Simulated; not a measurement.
**GaNH₃ (doublet): HSE06, B2PLYP, RPA-PBE over vertical spin and charge gaps and displaced geometries, cc-pVDZ**

Aim: run GaNH₃ (doublet) with these functionals over vertical spin and charge gaps and displaced geometries, and hold them against the top wave-function level at the same points.

Method: cc-pVDZ, all electrons in the functionals, frozen cores in the correlation of double hybrids and RPA; program: unnamed code, Gaussian basis.

Plan: HSE06, B2PLYP, RPA-PBE, at charge 0, doublet; charge 0, quartet; charge 1, singlet; charge 1, triplet; displaced geometry v1; displaced geometry v2 (not every functional at every point).

23 further runs of the same task are left out: 2 for a known fault of the program, 8 that didn't finish, 13 set aside as unsound or not needed.

**1. What is computed**

The geometry is a PBE0/def2-TZVP stationary point (not a proven minimum). No spin-orbit coupling is included. The filled d shell of Ga may be among the frozen orbitals whatever the setting's name suggests; the logs give the count.

5 atoms, charge 0, spin multiplicity 2.

Atoms are counted from 1 here; the program's logs count them from 0.

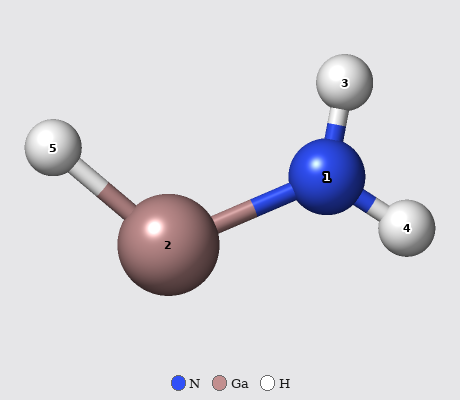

The structure; nitrogen blue, gallium pink, hydrogen white; atoms are numbered from 1 in the order of the file.

No dispersion term is added. HSE06 is the plane-wave form.

The geometry shown and the zero of energy belong to the point charge 0, doublet. The yardstick, UCCSDT(Q), and other wave-function levels (R restricted, U unrestricted, valence and pair active spaces) come from earlier runs.

**2. HSE06, charge 0, doublet**

in.yaml

```yaml
crystal:
  periodic: [false, false, false]
  atoms:
    - {symbol: N, position_ang: [0.000000, -0.077978, 1.481722]}
    - {symbol: Ga, position_ang: [0.000000, 0.038326, -0.340129]}
    - {symbol: H, position_ang: [0.000000, -0.949104, 1.989085]}
    - {symbol: H, position_ang: [0.000000, 0.715757, 2.099370]}
    - {symbol: H, position_ang: [0.000000, -1.334192, -1.151029]}
basis:
  gaussian: {orbitals: cc-pVDZ}
magnetization: {spin_polarized: true, initial_magnetization: 1}
hamiltonian: {xc: {name: HSE06}}
```

Command:

```console
dft run in.yaml --threads 1 --pin off --events-out ev --progress --plain --max-ram 2393MiB
```

Log:

```text
Functional definition: HSE06
  name "HSE06"
  cite "Heyd, Scuseria & Ernzerhof, J. Chem. Phys. 118, 8207 (2003) doi:10.1063/1.1564060"
  cite "Krukau, Vydrov, Izmaylov & Scuseria, J. Chem. Phys. 125, 224106 (2006) doi:10.1063/1.2404663"
  cite "Heyd & Scuseria, J. Chem. Phys. 120, 7274 (2004) doi:10.1063/1.1668634"
  cite "Ernzerhof & Perdew, J. Chem. Phys. 109, 3313 (1998) doi:10.1063/1.476928"
  cite "Perdew, Burke & Ernzerhof, Phys. Rev. Lett. 77, 3865 (1996) doi:10.1103/PhysRevLett.77.3865"
  parent pbe
  parameter a = 0.25
  parameter omega = 0.11/bohr
  # The whole range is PBE's own exchange, as in plane waves. The composition of these papers is wPBEh.
  exchange = pbe_x - a*pbe_x_sr(omega) + a*exact_x_sr(omega)
  correlation = pbe_c
587 factors; integrals over basis functions are off by at most 1.4e-3 eV
53 factors; integrals over basis functions are off by at most 5.0e-7 eV
mean field evaluation 1: about -53899.7134 eV, gradient 3.9e1 eV
mean field evaluation 2: about -53861.6318 eV, gradient 7.8e1 eV
mean field evaluation 4: about -53906.2951 eV, gradient 2.0e0 eV
mean field evaluation 8: about -53906.3883 eV, gradient 1.5e-1 eV
mean field evaluation 16: about -53906.3885 eV, gradient 6.9e-5 eV
mean field -53906.38847286 eV, -1981.0232373151 hartree, gradient 7.4e-5 eV, S^2 0.753506; 0 other end points of the search recorded, 0 dependent functions left out
reference -53906.38850777 eV, -1981.0232385982 hartree; 21, 20 occupied and 35, 36 virtual orbitals, 587 factors
Total energy: -53906.38850777 eV, -1981.0232385982 hartree
```

Run time: 2.1 s. Hardware: 1 thread of Arm Neoverse V2, shared host.

From the report: ⟨S²⟩ of the determinant 0.754 (pure doublet: 0.75).

**3. HSE06, charge 1, singlet**

in.yaml, as its differences from that of step 2:

```diff
@@ -10,3 +10,3 @@
   gaussian: {orbitals: cc-pVDZ}
-magnetization: {spin_polarized: true, initial_magnetization: 1}
+total_charge: 1
 hamiltonian: {xc: {name: HSE06}}
```

Launched as before.

Log:

```text
Functional definition: HSE06
  name "HSE06"
  cite "Heyd, Scuseria & Ernzerhof, J. Chem. Phys. 118, 8207 (2003) doi:10.1063/1.1564060"
  cite "Krukau, Vydrov, Izmaylov & Scuseria, J. Chem. Phys. 125, 224106 (2006) doi:10.1063/1.2404663"
  cite "Heyd & Scuseria, J. Chem. Phys. 120, 7274 (2004) doi:10.1063/1.1668634"
  cite "Ernzerhof & Perdew, J. Chem. Phys. 109, 3313 (1998) doi:10.1063/1.476928"
  cite "Perdew, Burke & Ernzerhof, Phys. Rev. Lett. 77, 3865 (1996) doi:10.1103/PhysRevLett.77.3865"
  parent pbe
  parameter a = 0.25
  parameter omega = 0.11/bohr
  # The whole range is PBE's own exchange, as in plane waves. The composition of these papers is wPBEh.
  exchange = pbe_x - a*pbe_x_sr(omega) + a*exact_x_sr(omega)
  correlation = pbe_c
587 factors; integrals over basis functions are off by at most 1.4e-3 eV
53 factors; integrals over basis functions are off by at most 5.0e-7 eV
mean field evaluation 1: about -53879.8928 eV, gradient 9.2e1 eV
mean field evaluation 2: about -53787.6320 eV, gradient 1.5e2 eV
mean field evaluation 4: about -53898.2609 eV, gradient 5.7e0 eV
mean field evaluation 8: about -53898.4575 eV, gradient 6.2e-1 eV
mean field evaluation 16: about -53898.4590 eV, gradient 1.1e-4 eV
mean field -53898.45896528 eV, -1980.7318332863 hartree, gradient 4.0e-6 eV, S^2 0.000000; 0 other end points of the search recorded, 0 dependent functions left out
reference -53898.45899979 eV, -1980.7318345547 hartree; 20, 20 occupied and 36, 36 virtual orbitals, 587 factors
Total energy: -53898.45899979 eV, -1980.7318345547 hartree
```

Wall time 1.3 s (1 thread of Arm Neoverse V2, shared host).

From charge 0, doublet: +7.930 eV.

**4. B2PLYP, charge 0, doublet**

in.yaml, as its differences from that of step 3:

```diff
@@ -10,3 +10,4 @@
   gaussian: {orbitals: cc-pVDZ}
-total_charge: 1
-hamiltonian: {xc: {name: HSE06}}
+magnetization: {spin_polarized: true, initial_magnetization: 1}
+hamiltonian: {xc: {name: B2PLYP}}
+correlation: {electrons: outside_noble_gas}
```

The command is unchanged.

Log:

```text
Functional definition: B2PLYP
  name "B2PLYP"
  cite "Grimme, J. Chem. Phys. 124, 034108 (2006) doi:10.1063/1.2148954"
  cite "Becke, Phys. Rev. A 38, 3098 (1988) doi:10.1103/PhysRevA.38.3098"
  cite "Lee, Yang & Parr, Phys. Rev. B 37, 785 (1988) doi:10.1103/PhysRevB.37.785"
  parameter a = 0.53
  parameter c = 0.27
  exchange = (1 - a)*b88_x + a*exact_x
  correlation = (1 - c)*lyp_c + c*(mp2_os + mp2_ss)
587 factors; integrals over basis functions are off by at most 1.4e-3 eV
mean field evaluation 1: about -53895.4442 eV, gradient 3.3e1 eV
mean field evaluation 2: about -53895.4469 eV, gradient 3.3e1 eV
mean field evaluation 4: about -53900.0419 eV, gradient 3.1e0 eV
mean field evaluation 8: about -53900.1138 eV, gradient 7.3e-2 eV
mean field evaluation 16: about -53900.1140 eV, gradient 1.8e-4 eV
mean field -53900.11396999 eV, -1980.7926535877 hartree, gradient 4.6e-6 eV, S^2 0.754691; 1 other end points of the search recorded, 0 dependent functions left out
15 core orbitals not correlated: weight in the atoms' cores, before any rotation towards them, 0.834 or more for the frozen orbitals, at most 0.166 for the correlated occupied ones
reference -53900.11410060 eV, -1980.7926583874 hartree; 6, 5 occupied and 35, 36 virtual orbitals, 587 factors
second order -7.70830924 eV of doubles, -0.00000000 eV of singles
Total energy: -53902.19534409 eV, -1980.8691426751 hartree
```

Run time: 2.4 s. Hardware: 1 thread of Arm Neoverse V2, shared host.

From the report: ⟨S²⟩ of the determinant 0.755 (pure doublet: 0.75).

**5. B2PLYP, charge 0, quartet**

in.yaml, as its differences from that of step 4:

```diff
@@ -10,3 +10,3 @@
   gaussian: {orbitals: cc-pVDZ}
-magnetization: {spin_polarized: true, initial_magnetization: 1}
+magnetization: {spin_polarized: true, initial_magnetization: 3}
 hamiltonian: {xc: {name: B2PLYP}}
```

Same command.

Log:

```text
Functional definition: B2PLYP
  name "B2PLYP"
  cite "Grimme, J. Chem. Phys. 124, 034108 (2006) doi:10.1063/1.2148954"
  cite "Becke, Phys. Rev. A 38, 3098 (1988) doi:10.1103/PhysRevA.38.3098"
  cite "Lee, Yang & Parr, Phys. Rev. B 37, 785 (1988) doi:10.1103/PhysRevB.37.785"
  parameter a = 0.53
  parameter c = 0.27
  exchange = (1 - a)*b88_x + a*exact_x
  correlation = (1 - c)*lyp_c + c*(mp2_os + mp2_ss)
587 factors; integrals over basis functions are off by at most 1.4e-3 eV
mean field evaluation 1: about -53894.8545 eV, gradient 1.3e1 eV
mean field evaluation 2: about -53894.8576 eV, gradient 1.3e1 eV
mean field evaluation 4: about -53895.8562 eV, gradient 1.5e0 eV
mean field evaluation 8: about -53895.8797 eV, gradient 6.5e-2 eV
mean field evaluation 16: about -53895.8798 eV, gradient 1.6e-5 eV
mean field -53895.87980533 eV, -1980.6370509063 hartree, gradient 9.6e-7 eV, S^2 3.756809; 0 other end points of the search recorded, 0 dependent functions left out
15 core orbitals not correlated, not the lowest: weight in the atoms' cores, before any rotation towards them, 0.879 or more for the frozen orbitals, at most 0.162 for the correlated occupied ones
reference -53895.87993508 eV, -1980.6370556746 hartree; 7, 4 occupied and 34, 37 virtual orbitals, 587 factors
second order -6.09080982 eV of doubles, -0.00000000 eV of singles
Total energy: -53897.52445373 eV, -1980.6974906203 hartree
```

Run time: 2 s. Hardware: 1 thread of Arm Neoverse V2, shared host.

From the report: ⟨S²⟩ of the determinant 3.757 (pure quartet: 3.75).

From charge 0, doublet: +4.671 eV.

**6. B2PLYP, charge 1, singlet**

in.yaml, as its differences from that of step 5:

```diff
@@ -10,3 +10,3 @@
   gaussian: {orbitals: cc-pVDZ}
-magnetization: {spin_polarized: true, initial_magnetization: 3}
+total_charge: 1
 hamiltonian: {xc: {name: B2PLYP}}
```

Same command.

Log:

```text
Functional definition: B2PLYP
  name "B2PLYP"
  cite "Grimme, J. Chem. Phys. 124, 034108 (2006) doi:10.1063/1.2148954"
  cite "Becke, Phys. Rev. A 38, 3098 (1988) doi:10.1103/PhysRevA.38.3098"
  cite "Lee, Yang & Parr, Phys. Rev. B 37, 785 (1988) doi:10.1103/PhysRevB.37.785"
  parameter a = 0.53
  parameter c = 0.27
  exchange = (1 - a)*b88_x + a*exact_x
  correlation = (1 - c)*lyp_c + c*(mp2_os + mp2_ss)
587 factors; integrals over basis functions are off by at most 1.4e-3 eV
mean field evaluation 1: about -53878.1939 eV, gradient 8.0e1 eV
mean field evaluation 2: about -53878.3450 eV, gradient 8.0e1 eV
mean field evaluation 4: about -53890.2241 eV, gradient 2.5e1 eV
mean field evaluation 8: about -53892.2921 eV, gradient 1.2e0 eV
mean field evaluation 16: about -53892.2960 eV, gradient 2.0e-4 eV
mean field evaluation 32: about -53889.9993 eV, gradient 9.0e0 eV
mean field -53892.29598363 eV, -1980.5053478880 hartree, gradient 3.0e-6 eV, S^2 0.000000; 1 other end points of the search recorded, 0 dependent functions left out
15 core orbitals not correlated: weight in the atoms' cores, before any rotation towards them, 0.962 or more for the frozen orbitals, at most 0.039 for the correlated occupied ones
reference -53892.29611018 eV, -1980.5053525388 hartree; 5, 5 occupied and 36, 36 virtual orbitals, 587 factors
second order -7.81648509 eV of doubles, -0.00000000 eV of singles
Total energy: -53894.40656116 eV, -1980.5829101816 hartree
```

Wall time 2 s (1 thread of Arm Neoverse V2, shared host).

From charge 0, doublet: +7.789 eV.

**7. B2PLYP, charge 1, triplet**

in.yaml, as its differences from that of step 6:

```diff
@@ -11,2 +11,3 @@
 total_charge: 1
+magnetization: {spin_polarized: true, initial_magnetization: 2}
 hamiltonian: {xc: {name: B2PLYP}}
```

Same command.

Log:

```text
Functional definition: B2PLYP
  name "B2PLYP"
  cite "Grimme, J. Chem. Phys. 124, 034108 (2006) doi:10.1063/1.2148954"
  cite "Becke, Phys. Rev. A 38, 3098 (1988) doi:10.1103/PhysRevA.38.3098"
  cite "Lee, Yang & Parr, Phys. Rev. B 37, 785 (1988) doi:10.1103/PhysRevB.37.785"
  parameter a = 0.53
  parameter c = 0.27
  exchange = (1 - a)*b88_x + a*exact_x
  correlation = (1 - c)*lyp_c + c*(mp2_os + mp2_ss)
587 factors; integrals over basis functions are off by at most 1.4e-3 eV
mean field evaluation 1: about -53873.9009 eV, gradient 5.7e1 eV
mean field evaluation 2: about -53873.9018 eV, gradient 5.7e1 eV
mean field evaluation 4: about -53887.0517 eV, gradient 1.5e1 eV
mean field evaluation 8: about -53888.9628 eV, gradient 3.2e-1 eV
mean field evaluation 16: about -53888.9667 eV, gradient 5.7e-4 eV
mean field evaluation 32: about -53873.9009 eV, gradient 5.7e1 eV
mean field evaluation 64: about -53856.8737 eV, gradient 1.8e1 eV
mean field -53891.15194710 eV, -1980.4633053210 hartree, gradient 1.8e-6 eV, S^2 2.009739; 3 other end points of the search recorded, 0 dependent functions left out
15 core orbitals not correlated, not the lowest: weight in the atoms' cores, before any rotation towards them, 0.512 or more for the frozen orbitals, at most 0.497 for the correlated occupied ones
reference -53891.15207423 eV, -1980.4633099931 hartree; 6, 4 occupied and 35, 37 virtual orbitals, 587 factors
second order -5.82305038 eV of doubles, -0.00000000 eV of singles
Total energy: -53892.72429783 eV, -1980.5210881448 hartree
```

Run time: 6 s. Hardware: 1 thread of Arm Neoverse V2, shared host.

From the report: ⟨S²⟩ of the determinant 2.010 (pure triplet: 2.00).

From charge 0, doublet: +9.471 eV.

**8. B2PLYP, displaced geometry v1**

in.yaml

```yaml
crystal:
  periodic: [false, false, false]
  atoms:
    - {symbol: N, position_ang: [0.001908, -0.065237, 1.492466]}
    - {symbol: Ga, position_ang: [0.001074, 0.034924, -0.340538]}
    - {symbol: H, position_ang: [0.049038, -0.893196, 1.946062]}
    - {symbol: H, position_ang: [-0.053739, 0.708851, 2.086150]}
    - {symbol: H, position_ang: [-0.096123, -1.324919, -1.215739]}
basis:
  gaussian: {orbitals: cc-pVDZ}
magnetization: {spin_polarized: true, initial_magnetization: 1}
hamiltonian: {xc: {name: B2PLYP}}
correlation: {electrons: outside_noble_gas}
```

Same command.

Log:

```text
Functional definition: B2PLYP
  name "B2PLYP"
  cite "Grimme, J. Chem. Phys. 124, 034108 (2006) doi:10.1063/1.2148954"
  cite "Becke, Phys. Rev. A 38, 3098 (1988) doi:10.1103/PhysRevA.38.3098"
  cite "Lee, Yang & Parr, Phys. Rev. B 37, 785 (1988) doi:10.1103/PhysRevB.37.785"
  parameter a = 0.53
  parameter c = 0.27
  exchange = (1 - a)*b88_x + a*exact_x
  correlation = (1 - c)*lyp_c + c*(mp2_os + mp2_ss)
587 factors; integrals over basis functions are off by at most 1.3e-3 eV
mean field evaluation 1: about -53895.0142 eV, gradient 3.4e1 eV
mean field evaluation 2: about -53895.0164 eV, gradient 3.4e1 eV
mean field evaluation 4: about -53899.8769 eV, gradient 3.3e0 eV
mean field evaluation 8: about -53899.9584 eV, gradient 7.6e-2 eV
mean field evaluation 16: about -53899.9586 eV, gradient 1.4e-4 eV
mean field -53899.95855577 eV, -1980.7869422204 hartree, gradient 3.4e-6 eV, S^2 0.754889; 1 other end points of the search recorded, 0 dependent functions left out
15 core orbitals not correlated: weight in the atoms' cores, before any rotation towards them, 0.780 or more for the frozen orbitals, at most 0.221 for the correlated occupied ones
reference -53899.95868468 eV, -1980.7869469576 hartree; 6, 5 occupied and 35, 36 virtual orbitals, 587 factors
second order -7.61384859 eV of doubles, -0.00000000 eV of singles
Total energy: -53902.01442380 eV, -1980.8624939769 hartree
```

Wall time 2.3 s (1 thread of Arm Neoverse V2, shared host).

From the report: ⟨S²⟩ of the determinant 0.755 (pure doublet: 0.75).

From charge 0, doublet: +0.181 eV.

**9. B2PLYP, displaced geometry v2**

in.yaml

```yaml
crystal:
  periodic: [false, false, false]
  atoms:
    - {symbol: N, position_ang: [0.134850, -0.082363, 1.473058]}
    - {symbol: Ga, position_ang: [-0.030024, 0.042315, -0.337200]}
    - {symbol: H, position_ang: [0.046596, -0.977539, 1.983834]}
    - {symbol: H, position_ang: [0.129705, 0.632052, 2.112333]}
    - {symbol: H, position_ang: [0.026646, -1.437030, -1.240949]}
basis:
  gaussian: {orbitals: cc-pVDZ}
magnetization: {spin_polarized: true, initial_magnetization: 1}
hamiltonian: {xc: {name: B2PLYP}}
correlation: {electrons: outside_noble_gas}
```

Same command.

Log:

```text
Functional definition: B2PLYP
  name "B2PLYP"
  cite "Grimme, J. Chem. Phys. 124, 034108 (2006) doi:10.1063/1.2148954"
  cite "Becke, Phys. Rev. A 38, 3098 (1988) doi:10.1103/PhysRevA.38.3098"
  cite "Lee, Yang & Parr, Phys. Rev. B 37, 785 (1988) doi:10.1103/PhysRevB.37.785"
  parameter a = 0.53
  parameter c = 0.27
  exchange = (1 - a)*b88_x + a*exact_x
  correlation = (1 - c)*lyp_c + c*(mp2_os + mp2_ss)
587 factors; integrals over basis functions are off by at most 1.4e-3 eV
mean field evaluation 1: about -53895.1662 eV, gradient 3.3e1 eV
mean field evaluation 2: about -53895.1845 eV, gradient 3.3e1 eV
mean field evaluation 4: about -53899.8505 eV, gradient 3.1e0 eV
mean field evaluation 8: about -53899.9283 eV, gradient 1.7e-1 eV
mean field evaluation 16: about -53899.9292 eV, gradient 3.1e-4 eV
mean field -53899.92916341 eV, -1980.7858620712 hartree, gradient 4.4e-6 eV, S^2 0.757950; 0 other end points of the search recorded, 0 dependent functions left out
15 core orbitals not correlated: weight in the atoms' cores, before any rotation towards them, 0.814 or more for the frozen orbitals, at most 0.185 for the correlated occupied ones
reference -53899.92929399 eV, -1980.7858668700 hartree; 6, 5 occupied and 35, 36 virtual orbitals, 587 factors
second order -7.70646258 eV of doubles, -0.00000000 eV of singles
Total energy: -53902.01003889 eV, -1980.8623328346 hartree
```

It took 2.4 s on 1 thread of Arm Neoverse V2, shared host.

From the report: ⟨S²⟩ of the determinant 0.758 (pure doublet: 0.75).

From charge 0, doublet: +0.185 eV.

**10. RPA-PBE, charge 0, doublet**

in.yaml

```yaml
crystal:
  periodic: [false, false, false]
  atoms:
    - {symbol: N, position_ang: [0.000000, -0.077978, 1.481722]}
    - {symbol: Ga, position_ang: [0.000000, 0.038326, -0.340129]}
    - {symbol: H, position_ang: [0.000000, -0.949104, 1.989085]}
    - {symbol: H, position_ang: [0.000000, 0.715757, 2.099370]}
    - {symbol: H, position_ang: [0.000000, -1.334192, -1.151029]}
basis:
  gaussian: {orbitals: cc-pVDZ}
magnetization: {spin_polarized: true, initial_magnetization: 1}
hamiltonian: {xc: {name: PBE}}
correlation: {method: rpa, electrons: outside_noble_gas}
```

Same command.

Log:

```text
Functional definition: PBE
  name "PBE"
  cite "Perdew, Burke & Ernzerhof, Phys. Rev. Lett. 77, 3865 (1996) doi:10.1103/PhysRevLett.77.3865"
  parent pbe
  parameter kappa = 0.804
  parameter beta = 0.06672455060314922
  exchange = pbe_x(kappa = kappa, mu = beta*pi^2/3)
  correlation = pbe_c(beta = beta)
587 factors; integrals over basis functions are off by at most 1.4e-3 eV
mean field evaluation 1: about -53895.9113 eV, gradient 4.7e1 eV
mean field evaluation 2: about -53895.9084 eV, gradient 4.7e1 eV
mean field evaluation 4: about -53903.1493 eV, gradient 1.6e1 eV
mean field evaluation 8: about -53905.2433 eV, gradient 9.3e-2 eV
mean field evaluation 16: about -53905.2426 eV, gradient 5.6e-6 eV
mean field evaluation 32: about -53871.3571 eV, gradient 2.5e1 eV
mean field -53905.24263831 eV, -1980.9811286723 hartree, gradient 5.6e-6 eV, S^2 0.752786; 1 other end points of the search recorded, 0 dependent functions left out
15 core orbitals not correlated, not the lowest: weight in the atoms' cores, before any rotation towards them, 0.627 or more for the frozen orbitals, at most 0.367 for the correlated occupied ones
reference -53861.13804458 eV, -1979.3603147476 hartree; 6, 5 occupied and 35, 36 virtual orbitals, 587 factors
Total energy: -53871.89970203 eV, -1979.7557983645 hartree
```

Wall time 2.4 s (1 thread of Arm Neoverse V2, shared host).

From the report: ⟨S²⟩ of the determinant 0.753 (pure doublet: 0.75).

**11. RPA-PBE, charge 0, quartet**

in.yaml, as its differences from that of step 10:

```diff
@@ -10,3 +10,3 @@
   gaussian: {orbitals: cc-pVDZ}
-magnetization: {spin_polarized: true, initial_magnetization: 1}
+magnetization: {spin_polarized: true, initial_magnetization: 3}
 hamiltonian: {xc: {name: PBE}}
```

The command is unchanged.

Log:

```text
Functional definition: PBE
  name "PBE"
  cite "Perdew, Burke & Ernzerhof, Phys. Rev. Lett. 77, 3865 (1996) doi:10.1103/PhysRevLett.77.3865"
  parent pbe
  parameter kappa = 0.804
  parameter beta = 0.06672455060314922
  exchange = pbe_x(kappa = kappa, mu = beta*pi^2/3)
  correlation = pbe_c(beta = beta)
587 factors; integrals over basis functions are off by at most 1.4e-3 eV
mean field evaluation 1: about -53890.2917 eV, gradient 4.6e1 eV
mean field evaluation 2: about -53890.2886 eV, gradient 4.6e1 eV
mean field evaluation 4: about -53897.0172 eV, gradient 1.5e1 eV
mean field evaluation 8: about -53900.4986 eV, gradient 1.8e0 eV
mean field evaluation 16: about -53900.5261 eV, gradient 1.2e-4 eV
mean field evaluation 32: about -53900.5269 eV, gradient 5.9e-2 eV
mean field evaluation 64: about -53899.0529 eV, gradient 1.8e0 eV
mean field evaluation 96: about -53897.3119 eV, gradient 4.4e-2 eV
mean field evaluation 128: about -53899.1837 eV, gradient 2.0e-6 eV
mean field evaluation 160: about -53899.3402 eV, gradient 1.3e1 eV
mean field evaluation 192: about -53884.0950 eV, gradient 1.5e1 eV
mean field -53900.52695936 eV, -1980.8078306671 hartree, gradient 2.6e-6 eV, S^2 3.753451; 13 other end points of the search recorded, 0 dependent functions left out
15 core orbitals not correlated, not the lowest: weight in the atoms' cores, before any rotation towards them, 0.936 or more for the frozen orbitals, at most 0.048 for the correlated occupied ones
reference -53857.70248973 eV, -1979.2340604355 hartree; 7, 4 occupied and 34, 37 virtual orbitals, 587 factors
Total energy: -53867.33808306 eV, -1979.5881619592 hartree
```

Wall time 17 s (1 thread of Arm Neoverse V2, shared host).

From the report: ⟨S²⟩ of the determinant 3.753 (pure quartet: 3.75).

From charge 0, doublet: +4.562 eV.

[end of part 1 of 2]
